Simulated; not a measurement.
## F_O in SiO2 (P3_121), charge −1

One charge state (−1) of a substitutional impurity in SiO2 (P3_121), run in a cell of 72 host atoms with 1 O taken out and 1 F put in.

Method: plane-wave PAW DFT, r2SCAN; relaxation and single points of a defect supercell at fixed charge in a uniform background.

### Step 1. The structure

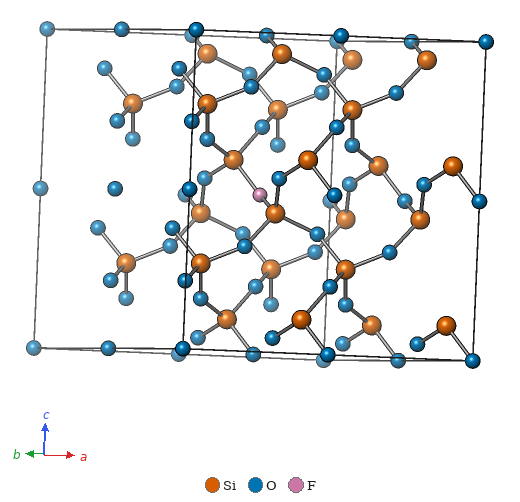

The cell as given, slightly off an axis (silicon orange, oxygen blue, fluorine pink). Bonds to atoms that aren't drawn are left out. Some periodic images of atoms are drawn too.

The cell holds 72 atoms: 24 Si, 47 O and 1 F. Cell: a = 9.842 Å, b = 9.842 Å, c = 10.833 Å, α = 90.0°, β = 90.0°, γ = 120.0°. It derives from SiO2 (space group P3_121). Nearest the centre at fractional (0.293, 0.428, 0.559): F14 at 0.00 Å, Si10 at 1.61 Å, Si30 at 1.62 Å, O16 at 2.62 Å, O34 at 2.62 Å, O9 at 2.62 Å, O35 at 2.64 Å, O4 at 2.65 Å. The cell carries charge −1.

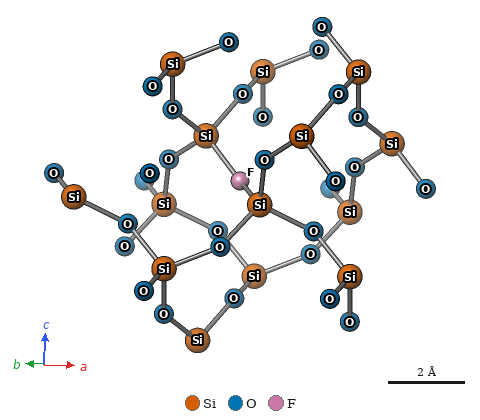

The atoms within 5 Å of the centre. Bonds to atoms that aren't drawn are left out.

Coordinates:

```xyz
72
Lattice="9.8422 0.0000 0.0000 -4.9211 8.5236 0.0000 0.0000 0.0000 10.8331" Properties=species:S:1:pos:R:3 pbc="T T T"
Si    1.3066    2.2631    0.0000
Si   -1.1539    1.9987    3.6110
Si    2.3079    0.0000    1.8055
O     0.3072    1.7610    4.2497
O     0.7818    3.6474    0.6387
O    -1.0891    3.1152    2.4442
O     1.3715    1.1466    1.1668
O     3.2424    0.6144    2.9723
O     2.7678    2.5008    4.7778
Si    1.3066    2.2631    5.4165
Si   -1.1539    1.9987    9.0276
Si    2.3079    0.0000    7.2220
O     0.3072    1.7610    9.6663
F     0.7818    3.6474    6.0552
O    -1.0891    3.1152    7.8608
O     1.3715    1.1466    6.5833
O     3.2424    0.6144    8.3889
O     2.7678    2.5008   10.1944
Si   -1.1539    6.5249    0.0000
Si   -3.6145    6.2605    3.6110
Si   -0.1527    4.2618    1.8055
O    -2.1533    6.0228    4.2497
O    -1.6787    7.9092    0.6387
O    -3.5496    7.3770    2.4442
O    -1.0891    5.4084    1.1668
O     0.7818    4.8762    2.9723
O     0.3072    6.7626    4.7778
Si   -1.1539    6.5249    5.4165
Si   -3.6145    6.2605    9.0276
Si   -0.1527    4.2618    7.2220
O    -2.1533    6.0228    9.6663
O    -1.6787    7.9092    6.0552
O    -3.5496    7.3770    7.8608
O    -1.0891    5.4084    6.5833
O     0.7818    4.8762    8.3889
O     0.3072    6.7626   10.1944
Si    6.2277    2.2631    0.0000
Si    3.7672    1.9987    3.6110
Si    7.2290    0.0000    1.8055
O     5.2283    1.7610    4.2497
O     5.7029    3.6474    0.6387
O     3.8320    3.1152    2.4442
O     6.2926    1.1466    1.1668
O     8.1635    0.6144    2.9723
O     7.6889    2.5008    4.7778
Si    6.2277    2.2631    5.4165
Si    3.7672    1.9987    9.0276
Si    7.2290    0.0000    7.2220
O     5.2283    1.7610    9.6663
O     5.7029    3.6474    6.0552
O     3.8320    3.1152    7.8608
O     6.2926    1.1466    6.5833
O     8.1635    0.6144    8.3889
O     7.6889    2.5008   10.1944
Si    3.7672    6.5249    0.0000
Si    1.3066    6.2605    3.6110
Si    4.7684    4.2618    1.8055
O     2.7678    6.0228    4.2497
O     3.2424    7.9092    0.6387
O     1.3715    7.3770    2.4442
O     3.8320    5.4084    1.1668
O     5.7029    4.8762    2.9723
O     5.2283    6.7626    4.7778
Si    3.7672    6.5249    5.4165
Si    1.3066    6.2605    9.0276
Si    4.7684    4.2618    7.2220
O     2.7678    6.0228    9.6663
O     3.2424    7.9092    6.0552
O     1.3715    7.3770    7.8608
O     3.8320    5.4084    6.5833
O     5.7029    4.8762    8.3889
O     5.2283    6.7626   10.1944
```

Screening for the image-charge correction: ε∞ = (2.49, 2.49, 2.52), ε0 = (4.64, 4.64, 4.86), computed on the host (DFPT, PBEsol, on the r2SCAN cell), and a cell off the functional's own equilibrium shifts the ionic part.

The cell's shortest repeat is 9.8 Å.

### Step 2. Relaxation, r2SCAN

Each atom starts 0.05 Å or so off its site in a random direction. Forces are taken at one point at (¼, ¼, ¼). The cell holds 1 electron more than the neutral one, with a uniform background that keeps it neutral on the whole.

Input file qm1.relax/input.yaml:

```yaml
crystal:
  lattice:
    - [4.92110207, 0.0, 0.0]
    - [-2.46055103, 4.2617994, 0.0]
    - [0.0, 0.0, 5.41653476]
  atoms:
    - { symbol: Si, position: [0.53102872, 0.53102872, 0.0] }
    - { symbol: Si, position: [0.0, 0.46897128, 0.66666667] }
    - { symbol: Si, position: [0.46897128, 0.0, 0.33333333] }
    - { symbol: O, position: [0.26903805, 0.413213, 0.78458424] }
    - { symbol: O, position: [0.586787, 0.85582505, 0.11791757] }
    - { symbol: O, position: [0.14417495, 0.73096195, 0.4512509] }
    - { symbol: O, position: [0.413213, 0.26903805, 0.21541576] }
    - { symbol: O, position: [0.73096195, 0.14417495, 0.5487491] }
    - { symbol: O, position: [0.85582505, 0.586787, 0.88208243] }
  supercell: [2, 2, 2]
  defects: [{ substitution: { at: 13, symbol: F } }]
total_charge: -1
basis:
  ecutwfc: 500
  xc_grid: 2
hamiltonian:
  xc: r2scan
  pseudopotentials: { kind: paw, paw: { folder: soft_1 } }
kpoints:
  mp_grid: { grid: [1, 1, 1], shift: [0.25, 0.25, 0.25] }
scf:
  occupations: { method: fixed }
  max_iter: 80
output:
  forces: true
  charged_corrections: { epsilon: [2.49, 2.49, 2.52], static_epsilon: [4.64, 4.64, 4.86] }
relax:
  f_tol: 0.02
  max_steps: 80
  random_displacement: { amplitude: 0.05, seed: 3007 }
checkpoint:
  write: "../qm1.relax.run"
  compress: false
  write_wavefunctions: true
  write_every: 100000
```

On the command line:

```sh
$ dft run input.yaml --threads 4 --pin off --max-ram 15073MiB --backend cpu --events-out ev --progress --plain --runs-dir out
```

Numbers of over 12 decimals in the logs are rounded to 6 here.

What it wrote:

```text
[... repeated set-up lines and file paths are left out, and long positions are rounded to six places ...]
Engine: dft, aarch64-unknown-linux-gnu
Pseudopotentials: kind: paw
Pseudopotential: Si, paw, valence charge 4, recommended cutoff 500 eV (meta_gga), soft_1/Si.paw
Pseudopotential: O, paw, valence charge 6, recommended cutoff 500 eV (meta_gga), soft_1/O.paw
Pseudopotential: F, paw, valence charge 7, recommended cutoff 500 eV (meta_gga), soft_1/F.paw
Functional definition: r2SCAN
  parameter k0 = 0.174
  parameter k1 = 0.065
  parameter a1 = 4.9479
  exchange = r2scan_x(k0 = k0, k1 = k1, a1 = a1)
  correlation = r2scan_c
Crystal: 72 atoms, lattice volume = 908.797 Å³
Basis set: ecut = 500 eV, 23025 PW (Γ), exchange–correlation on 144×144×160 points (8 copies of the dense FFT grid, shifted against one another)
Bands: 265, of which v1, the nominal top of the filled ones, is band 193 counted from 1 (192 counted from 0)
Symmetry: 1 space group operations
k-points: 1
Non-local potential: Si, projectors of the file, l = 0: 2, l = 1: 2, l = 2: 1
Non-local potential: O, projectors of the file, l = 0: 2, l = 1: 2, l = 2: 1
Non-local potential: F, projectors of the file, l = 0: 2, l = 1: 2, l = 2: 1
PAW form: soft (Blöchl's): semilocal exchange-correlation on the pseudo side does not see the compensation charge
PAW frozen core: Si, regenerated for the run's functional (the file was generated under x = pbe(κ = 0.804, μ = 0.219515), c = pbe(β = 0.066725))
PAW frozen core: O, regenerated for the run's functional (the file was generated under x = pbe(κ = 0.804, μ = 0.219515), c = pbe(β = 0.066725))
PAW frozen core: F, regenerated for the run's functional (the file was generated under x = pbe(κ = 0.804, μ = 0.219515), c = pbe(β = 0.066725))
PAW one-centre angular grid: Si, 302 points (default); XC on 160 Gauss nodes
PAW one-centre angular grid: O, 302 points (default); XC on 160 Gauss nodes
PAW one-centre angular grid: F, 302 points (default); XC on 160 Gauss nodes
Initial density: superposition of atomic densities (chi_scale 0.1, normalization cell, long waves kept (reshape's long-wave potential 0.31 eV rms))
Initial wavefunctions: pseudopotential atomic-orbital guess
Functional: x = r2scan, c = r2scan; τ floored in thin density (d = 2e-4 eV/Å³)
SCF iter   1: F=—  HF=-42977.781939 eV  |F-HF|=—  |Δ(HF+E_count)|=         —  Δρ=1.30e-1  dr2=1.51e2  dr2_τ=1.64e1  ethr=3.10e-3  ⟨swp⟩=6.0  Hψ=866  notcnv=0  defer=70
preconditioner: auto → Resta (q_TF=auto, 2.365 Å⁻¹)  ε∞=2.9  [insulator: Δε(μ)=0.626 eV  Ē_g=15.254 eV  n_scr=212 (ndim 8)  ℏωp=21.0 eV  f_vac=0.005  ε∞_Penn≈2.9]
SCF iter   2: F=—  HF=-42942.763457 eV  |F-HF|=—  |Δ(HF+E_count)|=    3.50e1  Δρ=4.51e-2  dr2=9.78e0  dr2_τ=2.83e0  ethr=3.10e-3  ⟨swp⟩=5.0  Hψ=630  notcnv=0  defer=68
SCF iter   3: F=—  HF=-42945.100281 eV  |F-HF|=—  |Δ(HF+E_count)|=    2.34e0  Δρ=2.23e-2  dr2=2.48e0  dr2_τ=1.85e-1  ethr=2.53e-3  ⟨swp⟩=3.0  Hψ=399  notcnv=0  defer=69
SCF iter   4: F=—  HF=-42945.543057 eV  |F-HF|=—  |Δ(HF+E_count)|=   4.43e-1  Δρ=4.55e-3  dr2=1.14e-1  dr2_τ=1.27e-2  ethr=6.44e-4  ⟨swp⟩=3.0  Hψ=353  notcnv=0  defer=69
SCF iter   5: F=—  HF=-42945.536378 eV  |F-HF|=—  |Δ(HF+E_count)|=   6.68e-3  Δρ=1.33e-3  dr2=1.26e-2  dr2_τ=1.22e-3  ethr=2.95e-5  ⟨swp⟩=3.0  Hψ=615  notcnv=0  defer=70
SCF iter   6: F=—  HF=-42945.540235 eV  |F-HF|=—  |Δ(HF+E_count)|=   3.86e-3  Δρ=4.56e-4  dr2=3.62e-3  dr2_τ=2.01e-4  ethr=3.27e-6  ⟨swp⟩=3.0  Hψ=397  notcnv=0  defer=70
SCF iter   7: F=—  HF=-42945.541566 eV  |F-HF|=—  |Δ(HF+E_count)|=   1.33e-3  Δρ=1.32e-4  dr2=1.39e-4  dr2_τ=1.66e-5  ethr=9.37e-7  ⟨swp⟩=2.0  Hψ=412  notcnv=0  defer=70
SCF iter   8: F=—  HF=-42945.541640 eV  |F-HF|=—  |Δ(HF+E_count)|=   7.39e-5  Δρ=5.79e-5  dr2=2.21e-5  dr2_τ=3.03e-6  ethr=3.60e-8  ⟨swp⟩=2.0  Hψ=392  notcnv=0  defer=70
SCF iter   9: F=-42945.541646 eV  HF=-42945.541645 eV  |F-HF|=9.39e-7  |Δ(HF+E_count)|=   4.67e-6  Δρ=1.36e-5  dr2=1.47e-6  dr2_τ=1.25e-7  ethr=2.59e-9  ⟨swp⟩=6.0  Hψ=832  notcnv=0
SCF 1 converged in 9 iterations: F = -42945.541646 eV  dr2 = 1.47e-6
  greatest PAW one-centre occupation: 0.950 electrons in one spin orbital (limit 2), on the F atom at site 13 (counted from 0), in its partial waves of l = 0
relax step   1: F+E_penalty+E_count = -42945.54164597 eV  Δ(F+E_penalty+E_count) = +0.000e0 eV  max|allowed force component| = 4.604e0 eV/Å  Δτ_max = 0.0000 Å  (9 SCF iters, dr2 threshold 1.00e-5 eV, accepted)
[... the SCF cycles and remarks between the steps are left out from here to the last step ...]
relax step   2: F+E_penalty+E_count = -42947.78619009 eV  Δ(F+E_penalty+E_count) = -2.245e0 eV  max|allowed force component| = 2.821e0 eV/Å  Δτ_max = 0.0739 Å  (6 SCF iters, dr2 threshold 1.00e-4 eV, accepted)
relax step   3: F+E_penalty+E_count = -42949.72826848 eV  Δ(F+E_penalty+E_count) = -1.942e0 eV  max|allowed force component| = 2.208e0 eV/Å  Δτ_max = 0.1542 Å  (7 SCF iters, dr2 threshold 1.00e-4 eV, accepted)
relax step   4: F+E_penalty+E_count = -42950.54816905 eV  Δ(F+E_penalty+E_count) = -8.199e-1 eV  max|allowed force component| = 3.205e0 eV/Å  Δτ_max = 0.2000 Å  (6 SCF iters, dr2 threshold 1.00e-4 eV, accepted)
relax step   5: F+E_penalty+E_count = -42951.47061701 eV  Δ(F+E_penalty+E_count) = -9.224e-1 eV  max|allowed force component| = 2.311e0 eV/Å  Δτ_max = 0.1949 Å  (6 SCF iters, dr2 threshold 1.00e-4 eV, accepted)
relax step   6: F+E_penalty+E_count = -42952.16061751 eV  Δ(F+E_penalty+E_count) = -6.900e-1 eV  max|allowed force component| = 1.302e0 eV/Å  Δτ_max = 0.1967 Å  (6 SCF iters, dr2 threshold 1.00e-4 eV, accepted)
relax step   7: F+E_penalty+E_count = -42952.62593913 eV  Δ(F+E_penalty+E_count) = -4.653e-1 eV  max|allowed force component| = 6.773e-1 eV/Å  Δτ_max = 0.2000 Å  (6 SCF iters, dr2 threshold 1.00e-4 eV, accepted)
relax step   8: F+E_penalty+E_count = -42952.97469557 eV  Δ(F+E_penalty+E_count) = -3.488e-1 eV  max|allowed force component| = 5.208e-1 eV/Å  Δτ_max = 0.2000 Å  (6 SCF iters, dr2 threshold 1.00e-4 eV, accepted)
relax step   9: F+E_penalty+E_count = -42953.25467034 eV  Δ(F+E_penalty+E_count) = -2.800e-1 eV  max|allowed force component| = 6.864e-1 eV/Å  Δτ_max = 0.2000 Å  (6 SCF iters, dr2 threshold 7.35e-5 eV, accepted)
relax step  10: F+E_penalty+E_count = -42953.54237679 eV  Δ(F+E_penalty+E_count) = -2.877e-1 eV  max|allowed force component| = 1.083e0 eV/Å  Δτ_max = 0.1977 Å  (6 SCF iters, dr2 threshold 1.00e-4 eV, accepted)
[...]
relax step  15: F+E_penalty+E_count = -42954.54463216 eV  Δ(F+E_penalty+E_count) = -2.823e-2 eV  max|allowed force component| = 3.964e-1 eV/Å  Δτ_max = 0.2000 Å  (6 SCF iters, dr2 threshold 3.51e-5 eV, accepted)
relax step  16: F+E_penalty+E_count = -42954.55897421 eV  Δ(F+E_penalty+E_count) = -1.434e-2 eV  max|allowed force component| = 2.984e-1 eV/Å  Δτ_max = 0.0510 Å  (6 SCF iters, dr2 threshold 5.47e-5 eV, accepted)
relax step  17: F+E_penalty+E_count = -42954.56693816 eV  Δ(F+E_penalty+E_count) = -7.964e-3 eV  max|allowed force component| = 1.654e-1 eV/Å  Δτ_max = 0.0545 Å  (5 SCF iters, dr2 threshold 5.05e-5 eV, accepted)
relax step  18: F+E_penalty+E_count = -42954.57103920 eV  Δ(F+E_penalty+E_count) = -4.101e-3 eV  max|allowed force component| = 3.041e-2 eV/Å  Δτ_max = 0.0178 Å  (5 SCF iters, dr2 threshold 8.40e-6 eV, accepted)
relax step  19: F+E_penalty+E_count = -42954.57144567 eV  Δ(F+E_penalty+E_count) = -4.065e-4 eV  max|allowed force component| = 1.326e-2 eV/Å  Δτ_max = 0.0107 Å  (6 SCF iters, accepted)
relax step  20: F+E_penalty+E_count = -42954.57189939 eV  Δ(F+E_penalty+E_count) = -4.537e-4 eV  max|allowed force component| = 1.933e-2 eV/Å  Δτ_max = 0.0209 Å  (7 SCF iters, accepted)
relax step  21: F+E_penalty+E_count = -42954.57225451 eV  Δ(F+E_penalty+E_count) = -3.551e-4 eV  max|allowed force component| = 3.845e-2 eV/Å  Δτ_max = 0.0312 Å  (7 SCF iters, accepted)
relax step  22: F+E_penalty+E_count = -42954.57248107 eV  Δ(F+E_penalty+E_count) = -2.266e-4 eV  max|allowed force component| = 2.096e-2 eV/Å  Δτ_max = 0.0144 Å  (5 SCF iters, dr2 threshold 1.48e-6 eV, accepted)
SCF iter   1: F=—  HF=-42954.570501 eV  |F-HF|=—  |Δ(HF+E_count)|=         —  Δρ=3.95e-4  dr2=9.02e-4  dr2_τ=1.49e-2  ethr=2.37e-6  ⟨swp⟩=5.0  Hψ=554  notcnv=0  defer=70
SCF iter   2: F=—  HF=-42954.572007 eV  |F-HF|=—  |Δ(HF+E_count)|=   1.51e-3  Δρ=2.17e-4  dr2=3.11e-4  dr2_τ=1.54e-5  ethr=2.34e-7  ⟨swp⟩=2.0  Hψ=468  notcnv=0  defer=70
SCF iter   3: F=—  HF=-42954.571935 eV  |F-HF|=—  |Δ(HF+E_count)|=   7.22e-5  Δρ=7.86e-5  dr2=2.80e-5  dr2_τ=6.47e-6  ethr=8.06e-8  ⟨swp⟩=2.0  Hψ=391  notcnv=0  defer=67
SCF iter   4: F=—  HF=-42954.572688 eV  |F-HF|=—  |Δ(HF+E_count)|=   7.53e-4  Δρ=2.96e-5  dr2=3.33e-6  dr2_τ=4.59e-7  ethr=7.26e-9  ⟨swp⟩=2.0  Hψ=391  notcnv=0  defer=67
SCF iter   5: F=—  HF=-42954.572690 eV  |F-HF|=—  |Δ(HF+E_count)|=   2.17e-6  Δρ=1.06e-5  dr2=5.99e-7  dr2_τ=6.37e-8  ethr=8.63e-10  ⟨swp⟩=2.0  Hψ=391  notcnv=0  defer=67
SCF iter   6: F=-42954.572690 eV  HF=-42954.572690 eV  |F-HF|=1.25e-8  |Δ(HF+E_count)|=   2.06e-7  Δρ=2.55e-6  dr2=3.58e-8  dr2_τ=2.96e-9  ethr=2.59e-11  ⟨swp⟩=4.0  Hψ=1094  notcnv=0
SCF 23 converged in 6 iterations: F = -42954.572690 eV  dr2 = 3.58e-8
relax step  23: F+E_penalty+E_count = -42954.57269001 eV  Δ(F+E_penalty+E_count) = -2.089e-4 eV  max|allowed force component| = 1.743e-2 eV/Å  Δτ_max = 0.0087 Å  (6 SCF iters, accepted)
NSCF: frozen V_eff on 1 k-points
the band table was solved once a step of the walk had ended and its energy, with any forces and stress, was formed, with the checks that follow a solve (1430 applications of the Hamiltonian). They found nothing against the state; [...]
iter 1 solved again at ethr=9.27e-12 eV; its pass at ethr=3.10e-3 eV (dr2=3.58e-8 eV) is discarded
SCF iter   1: F=—  HF=-42954.572690 eV  |F-HF|=—  |Δ(HF+E_count)|=         —  Δρ=2.55e-6  dr2=3.59e-8  dr2_τ=2.96e-9  ethr=9.27e-12  ⟨swp⟩=1.0  Hψ=736  notcnv=0
SCF iter   2: F=-42954.572690 eV  HF=-42954.572690 eV  |F-HF|=1.53e-9  |Δ(HF+E_count)|=   2.63e-9  Δρ=9.61e-7  dr2=6.29e-9  dr2_τ=4.53e-10  ethr=9.27e-12  ⟨swp⟩=4.0  Hψ=754  notcnv=0
SCF 24 converged in 2 iterations: F = -42954.572690 eV  dr2 = 6.29e-9
NSCF: frozen V_eff on 1 k-points
the band table was solved once a step of the walk had ended and its energy, with any forces and stress, was formed, with the checks that follow a solve (928 applications of the Hamiltonian). They found nothing against the state; [...]
SCF converged after 2 iterations
Free energy (F): -42954.572690 eV
Harris-Foulkes:  -42954.572690 eV  (|F-HF|=1.53e-9)
Internal energy: -42954.572690 eV  (E = F + TS)
E sigma→0 (E₀):  -42954.572690 eV
Fermi energy:    3.911531 eV
--- Per-component energies (eV) ---
  E_band       = -1930.358065
  E_kinetic    = 9441.199844
  E_local      = -23722.499705  (includes V_loc(G=0)·N_el)
  E_nonlocal   = 3028.269603
  E_hartree    = 8739.363250
  E_xc         = -4735.182467
  E_vxc        = -6243.961806  (∫ρ·V_xc dr)
  E_paw        = -20447.981341  (= ΣΔE_a)
  E_vpaw       = -2302.915738  (= ΣTr[D̂ρ^β])
  E_aug_tail   = 0.013608  (compensation charges beyond the density's cutoff)
  E_vtau       = 390.810311  (kinetic-family band-sum trace: ∫τ·v_τ [+ j·A + Jᵃ·Aᵃ] dr)
  E_ewald      = -15254.388463
  E_core_change = -3.367019  (= ΣΔE_core)
  E_smearing   = -0.000000  (= −TS)
  E_closure    = 0.000000  (closes the sum)
  E_deformation_potential = -11.841002  (in the stress; not in F)
  Σ components = -42954.572690   (vs F -42954.572690, Δ=0.00e0)
--- Forces (eV/Å), atoms counted from 1 ---
  atom   1  Si     0.00001117    -0.00230930     0.00231888
  atom   2  Si     0.00285128    -0.00186822     0.00427527
  [... 1 atom left out ...]
  atom   4  O     -0.00705550     0.00111427    -0.00398694
  [... 4 atoms left out ...]
  atom   9  O      0.00834646    -0.00565110    -0.00941538
  atom  10  Si    -0.00559475     0.01739582    -0.00583591
  [... 3 atoms left out ...]
  atom  14  F     -0.00270137    -0.01014199     0.00598412
  atom  15  O     -0.00616751     0.00159021    -0.00123312
  atom  16  O     -0.00320347     0.00409633     0.00169085
  [... 9 atoms left out ...]
  atom  26  O     -0.00231044     0.00133265     0.00429396
  [... 3 atoms left out ...]
  atom  30  Si     0.00559427    -0.00566796     0.00029175
  [... 3 atoms left out ...]
  atom  34  O      0.00538811    -0.00261180    -0.00394184
  atom  35  O     -0.00103001     0.00274521     0.00024025
  [... 37 atoms left out ...]
  max |Σ_I F_I| component: 1.55e-3 eV/Å
--- Charged-cell corrections in eV (Makov–Payne, q = -1.000 e, ε = [4.640, 4.640, 4.860]) ---
  F (periodic)     = -42954.572690  (uncorrected; the corrections below are reported, never added to it)
  E_corr1          = +0.447975  (monopole, q²α_M/2ε̄L, of the cell on which ε is isotropic)
  F Makov-Payne    = -42954.124716  (F + E_corr1; no measured alignment; for a localised charge, not one spread in a band: unchecked)
  no potential alignment in this run, which stands beside a crystal: run the host's input off dft write-host-input, and read the two finished runs by dft place-levels (neither reads a slab, a wire or a sheet, whose cell leaves a vacuum)
--- Band table (eV) ---
  k-point 0: bands = ["-19.9170", "-18.2445", "-18.0914", "-18.0642", [... 257 left out ...] "14.9329", "14.9745", "15.0415", "15.0521"]
--- Relaxed structure (23 steps of the walk, 23 accepted, 0 SCFs on fresh bases) ---
  F+E_penalty+E_count = -42954.57269001 eV   max|allowed force component| = 1.743e-2 eV/Å
  atoms:
    - { symbol: Si, position: [0.251620, 0.253507, 0.001374] }
    - { symbol: Si, position: [0.016891, 0.244445, 0.342910] }
    [... 1 atom left out ...]
    - { symbol: O, position: [0.142139, 0.210824, 0.407978] }
    [... 4 atoms left out ...]
    - { symbol: O, position: [0.435486, 0.279877, 0.460060] }
    - { symbol: Si, position: [0.284974, 0.300841, 0.512231] }
    [... 3 atoms left out ...]
    - { symbol: F, position: [0.368724, 0.479108, 0.438890] }
    - { symbol: O, position: [0.067048, 0.351547, 0.727886] }
    - { symbol: O, position: [0.220698, 0.141861, 0.609491] }
    [... 9 atoms left out ...]
    - { symbol: O, position: [0.396021, 0.613754, 0.236042] }
    [... 3 atoms left out ...]
    - { symbol: Si, position: [0.235761, 0.458990, 0.657599] }
    [... 3 atoms left out ...]
    - { symbol: O, position: [0.212895, 0.599847, 0.596297] }
    - { symbol: O, position: [0.365455, 0.549918, 0.769564] }
    [... 37 atoms left out ...]
```

It took 6.6 min on 4 threads of Arm Neoverse V1, shared host; peak memory 2.1 GiB; 25 min of CPU time.

(Part 1 of 2 ends here.)

[Logs are printed without paths, hosts, clocks, repeated set-up lines and the standing remarks that a program may print on its own settings, such as how far it seeks lower states.]

[Hosts, paths, dates, database ids (printed as entryN), source tags and the programs' standing remarks are cut or masked in the printed files.]

[A defect's name tells the site on which it was built; relaxed atoms can leave that site.]

[For some hosts the program warned that the k-mesh of the response run may be too coarse for force constants and the static dielectric constant; such warnings are not shown here.]
